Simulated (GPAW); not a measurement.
The O K edge of atom 3 in Cs2O (R-3m), with 6 Cs at 2.86 Å (octahedral, site symmetry -3m), was computed in 2 ways: full core hole (charged cell) and no core hole. Program and functional: GPAW, LDA, Gaussian full width 0.9 eV up to 4 eV, rising linearly to 3.5 eV at 25 eV; cells of 3 and 9 atoms (the run without a hole in the smaller).

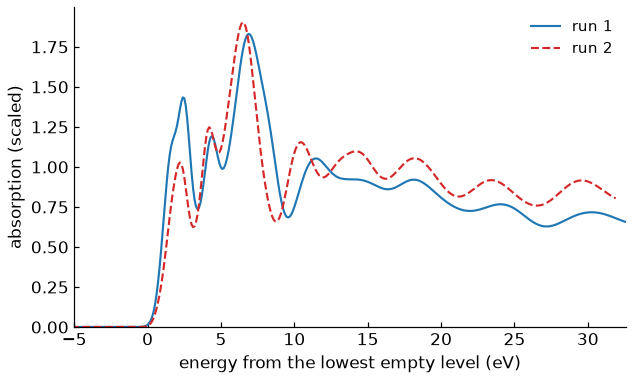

Each run is counted from its own lowest empty level or Fermi level and scaled to a mean of 1 over its first 20 eV.

Question: Which run is which?

Run 1: no core hole (area from −2 to 6 eV 5.6, main maxima 2.4 eV (1.43), 4.4 eV (1.19), 6.9 eV (1.83) and 11.5 eV (1.05)). Run 2: full core hole (charged cell) (area from −2 to 6 eV 5.0, main maxima 2.2 eV (1.03), 4.2 eV (1.25), 6.5 eV (1.90), 10.4 eV (1.15) and 14.2 eV (1.10)). With each curve scaled to its own mean, the area from −2 to 6 eV with the hole is 5.0 against 5.6, and the centre of weight from −1 to 20 eV moves by +0.6 eV (first and strongest maxima below 20 eV: 2.4 eV (1.43), 4.4 eV (1.19) and 6.9 eV (1.83) without the hole, 2.2 eV (1.03), 4.2 eV (1.25), 6.5 eV (1.90) and 10.4 eV (1.15) with it): the weight at the onset falls, probably as the absorber's own filled states drop away from the neighbours' empty ones and mix less with them.

Wall times of the underlying runs (GPAW, LDA, Cs2O, cutoff 500 eV), all on 4 MPI ranks of Arm Neoverse V2, shared host:

| run | atoms | k-mesh | spectrum's k-mesh | empty bands | core hole | wall time |
| --- | --- | --- | --- | --- | --- | --- |
| SCF | 3 | 7×7×7 | – | – | – | 43 s |
| core-level spectrum | 3 | 7×7×7 | 5×5×5 | 62 | – | 90 s |
| core-level spectrum | 9 | 2×2×2 | 3×3×3 | 180 | FCH | 2.7 min |

[Hosts, paths, dates, database ids (printed as entryN), source tags and the programs' standing remarks are cut or masked in the printed files.]

[Lists of maxima count a maximum above −3 eV only where it reaches 4 % of the highest in the window and stands out from its surroundings by 2 % of it (1.5 % where it reaches 55 %); shoulders and weaker maxima are passed over, and of the rest the first, up to two pre-edge ones and the few strongest are named.]
